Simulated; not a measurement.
# (BeO)4 cube (Be4O4): inputs that go wrong

Aim: try 3 inputs for (BeO)4 cube (Be4O4) as typed, read how each ends, and find what has to change.

The runs use an electronic-structure code, Gaussian basis; the settings change from run to run.

**1. The molecule**

The geometry comes from an earlier relaxation with B3LYP-D4/def2-SVP; it is a stationary point, not always the lowest conformer.

8 atoms, charge 0, spin multiplicity 1.

Atoms are counted from 1 here; the program's logs count them from 0.

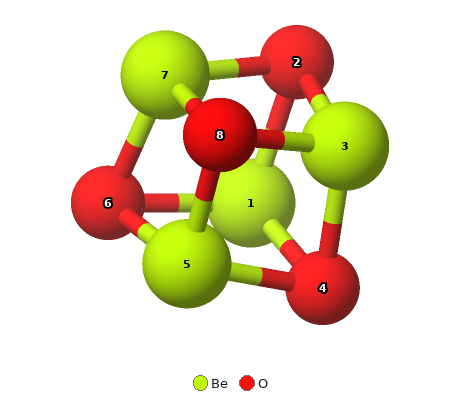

The structure; beryllium green, oxygen red; atoms are numbered from 1 in the order of the file.

**2. Attempt 1**

Contents of in.yaml:

```yaml
crystal:
  periodic: [false, false, false]
  atoms:
    - {symbol: Be, position_ang: [-0.080221, -0.906902, 0.875667]}
    - {symbol: O, position_ang: [1.250064, -0.646608, 0.207392]}
    - {symbol: Be, position_ang: [0.803097, 0.946083, 0.518533]}
    - {symbol: O, position_ang: [-0.537384, 0.732353, 1.195494]}
    - {symbol: Be, position_ang: [-1.037041, 0.512273, -0.325818]}
    - {symbol: O, position_ang: [-0.914154, -1.026986, -0.548891]}
    - {symbol: Be, position_ang: [0.490950, -0.459547, -1.129985]}
    - {symbol: O, position_ang: [0.182118, 0.960348, -1.145905]}
basis:
  gaussian: {orbitals: cc-pVDZ, fitting: {mean_field: cc-pVTZ-jkfit}}
hamiltonian: {xc: {name: r2SCANh}, dispersion: d4, pseudopotentials: {relativity: scalar}}
accuracy: high
scf: {lower_state_search: full}
```

Command:

```console
$ dft run in.yaml --threads 4 --pin off --events-out ev --progress --plain --max-ram 3916MiB
```

The program printed:

```text
Functional definition: r2SCANh
  name "r2SCANh"
  cite "Bursch, Neugebauer, Ehlert & Grimme, J. Chem. Phys. 156, 134105 (2022) doi:10.1063/5.0086040"
  cite "Furness, Kaplan, Ning, Perdew & Sun, J. Phys. Chem. Lett. 11, 8208 (2020) doi:10.1021/acs.jpclett.0c02405"
  cite "Furness, Kaplan, Ning, Perdew & Sun, J. Phys. Chem. Lett. 11, 9248 (2020) doi:10.1021/acs.jpclett.0c03077"
  parent r2scan
  parameter a = 0.1
  parameter k0 = 0.174
  parameter k1 = 0.065
  parameter a1 = 4.9479
  exchange = (1 - a)*r2scan_x(k0 = k0, k1 = k1, a1 = a1) + a*exact_x
  correlation = r2scan_c
Error: <dir> the basis set cc-pVTZ-JKFIT has no functions for Be
```

Run time: 0.3 s. Hardware: 4 threads of Arm Neoverse V1, shared host.

**Diagnosis.** Refused before any calculation. The fitting set named has no entry for an element of this molecule. Cure: leave the fitting key out, or name a set that covers all elements and suits the basis. Its coordinates are also moved off the relaxed structure.

**3. Attempt 2**

Contents of in.yaml:

```yaml
crystal:
  periodic: [false, false, false]
  atoms:
    - {symbol: Be, position_ang: [-0.143681, -0.914662, 0.870374]}
    - {symbol: O, position_ang: [1.351157, -0.627515, 0.303494]}
    - {symbol: Be, position_ang: [0.789470, 0.889807, 0.446969]}
    - {symbol: O, position_ang: [-0.578470, 0.597774, 1.272617]}
    - {symbol: Be, position_ang: [-1.129322, 0.524485, -0.253679]}
    - {symbol: O, position_ang: [-0.944573, -1.064581, -0.534751]}
    - {symbol: Be, position_ang: [0.483529, -0.499631, -1.063661]}
    - {symbol: O, position_ang: [0.171879, 1.094323, -1.041353]}
basis:
  gaussian: {orbitals: "6-31++G**"}
hamiltonian: {xc: {name: M06-2X}}
scf: {omitted_lower_state_checks: [starts]}
output: {forces: true}
```

The command is unchanged.

The program printed:

```text
Error: YAML parse error: error: line 14 column 19: hamiltonian.xc: no functional is named "M06-2X"; the names, which are not case-sensitive, are SVWN5, SPW92, PBE, PBE0, PBEsol, revPBE, revPBE0, RPBE, rPW86-PBE, HSE06, wPBEh, LC-wPBE, HISS, HF, BLYP, B3LYP, B3LYP5, BHLYP, CAM-B3LYP, r2SCAN, r2SCANh, r2SCAN0, r2SCAN50, B97, wB97, wB97X, wB97X-V, B97M-V, wB97M-V, B2PLYP, B2GP-PLYP, PBE0-DH, PBE-QIDH
  --> <input>:14:19
   |
12 | basis:
13 |   gaussian: {orbitals: "6-31++G**"}
14 | hamiltonian: {xc: {name: M06-2X}}
   |                   ^ hamiltonian.xc: no functional is named "M06-2X"; the names, which are not case-sensitive, are SVWN5, SPW92, PBE, PBE0, PBEsol, revPBE, revPBE0, RPBE, rPW86-PBE, HSE06, wPBEh, LC-wPBE, HISS, HF, BLYP, B3LYP, B3LYP5, BHLYP, CAM-B3LYP, r2SCAN, r2SCANh, r2SCAN0, r2SCAN50, B97, wB97, wB97X, wB97X-V, B97M-V, wB97M-V, B2PLYP, B2GP-PLYP, PBE0-DH, PBE-QIDH
15 | scf: {omitted_lower_state_checks: [starts]}
16 | output: {forces: true}
   |
```

Wall time 0.05 s (4 threads of Arm Neoverse V1, shared host).

**Diagnosis.** The program refused the input. The method's name isn't one that the program takes here. Cure: name a functional that the program knows.

**4. Attempt 3**

Contents of in.yaml:

```yaml
crystal:
  periodic: [false, false, false]
  atoms:
    - {symbol: Be, position_ang: [-0.143681, -0.914662, 0.870374]}
    - {symbol: O, position_ang: [1.351157, -0.627515, 0.303494]}
    - {symbol: Be, position_ang: [-0.278470, 0.897774, 1.322617]}
    - {symbol: O, position_ang: [-0.578470, 0.597774, 1.272617]}
    - {symbol: Be, position_ang: [-1.129322, 0.524485, -0.253679]}
    - {symbol: O, position_ang: [-0.944573, -1.064581, -0.534751]}
    - {symbol: Be, position_ang: [0.483529, -0.499631, -1.063661]}
    - {symbol: O, position_ang: [0.171879, 1.094323, -1.041353]}
basis:
  gaussian: {orbitals: def2-mTZVPP, nuclear_model: gaussian}
magnetization: {spin_polarized: true, initial_magnetization: 0}
hamiltonian: {xc: {name: PBE}}
scf: {lower_state_search: light}
output: {forces: true}
```

The command is unchanged.

The program printed:

```text
Functional definition: PBE
  name "PBE"
  cite "Perdew, Burke & Ernzerhof, Phys. Rev. Lett. 77, 3865 (1996) doi:10.1103/PhysRevLett.77.3865"
  parent pbe
  parameter kappa = 0.804
  parameter beta = 0.06672455060314922
  exchange = pbe_x(kappa = kappa, mu = beta*pi^2/3)
  correlation = pbe_c(beta = beta)
1092 factors; their error is unknown
mean field evaluation 1: about -9590.2775 eV, gradient 9.5e1 eV
mean field evaluation 2: about -9102.3595 eV, gradient 2.3e2 eV
mean field evaluation 4: about -9617.0847 eV, gradient 2.6e1 eV
mean field evaluation 8: about -9620.6283 eV, gradient 1.0e1 eV
mean field evaluation 16: about -9621.0894 eV, gradient 4.9e-1 eV
mean field evaluation 32: about -9621.1084 eV, gradient 6.8e-2 eV
mean field evaluation 64: about -9620.9130 eV, gradient 3.4e0 eV
mean field evaluation 96: about -9620.2888 eV, gradient 3.4e0 eV
mean field -9621.10898357 eV, -353.5692337243 hartree, gradient 1.8e-5 eV, S^2 0.268629; 11 other end points of the search recorded, 0 dependent functions left out
the calculation of the forces begins
reference -9621.10904006 eV, -353.5692358002 hartree; 24, 24 occupied and 116, 116 virtual orbitals, 1092 factors
Total energy: -9621.10904006 eV, -353.5692358002 hartree
Atom 0 at    -0.143681    -0.914662     0.870374 Å, force     5.411631    -7.186421    -3.949678 eV/Å
Atom 1 at     1.351157    -0.627515     0.303494 Å, force    -2.492873    -1.643825     1.284639 eV/Å
Atom 2 at    -0.278470     0.897774     1.322617 Å, force   603.317542   608.954251   104.469786 eV/Å
Atom 3 at    -0.578470     0.597774     1.272617 Å, force  -602.431199  -602.871656   -96.984736 eV/Å
Atom 4 at    -1.129322     0.524485    -0.253679 Å, force     0.100139     0.982698    -9.725523 eV/Å
Atom 5 at    -0.944573    -1.064581    -0.534751 Å, force    -2.074178     0.839124     3.064828 eV/Å
Atom 6 at     0.483529    -0.499631    -1.063661 Å, force     0.978703     1.927063     1.595281 eV/Å
Atom 7 at     0.171879     1.094323    -1.041353 Å, force    -2.809765    -1.001233     0.245404 eV/Å
Dipole moment:    -1.026244    -0.502969     0.475185 e Å
```

It took 17 s on 4 threads of Arm Neoverse V1, shared host.

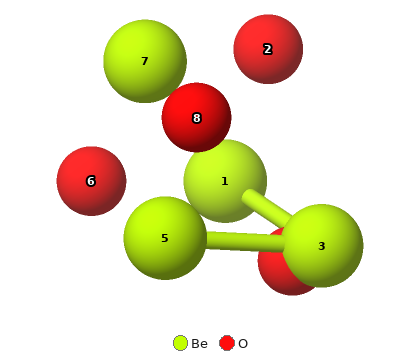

The geometry of this input.

**Diagnosis.** The run converged, but a converged run isn't a right one. One atom was put on top of another. The shortest distance is 0.43 Å (Be3–O4), against 1.62 Å in the relaxed molecule. Its energy is no property of the relaxed molecule. Fix: restore the atom's position.

**5. How the tries ended**

| attempt | level | ended | cause | time |
| --- | --- | --- | --- | --- |
| 1 | r2SCANh/cc-pVDZ | refused | the fitting set named has no entry for an element of this molecule | 0.3 s |
| 2 | M06-2X/6-31++G** | refused | the method's name isn't one that the program takes here | 0.05 s |
| 3 | PBE/def2-mTZVPP | converged | one atom was put on top of another | 17 s |

**Reading.** 2 refused, 1 converged. A refusal costs next to no computing time. The dangerous case is the input that converges on a wrong geometry, charge, spin, basis or grid: often only a look at the input shows it.
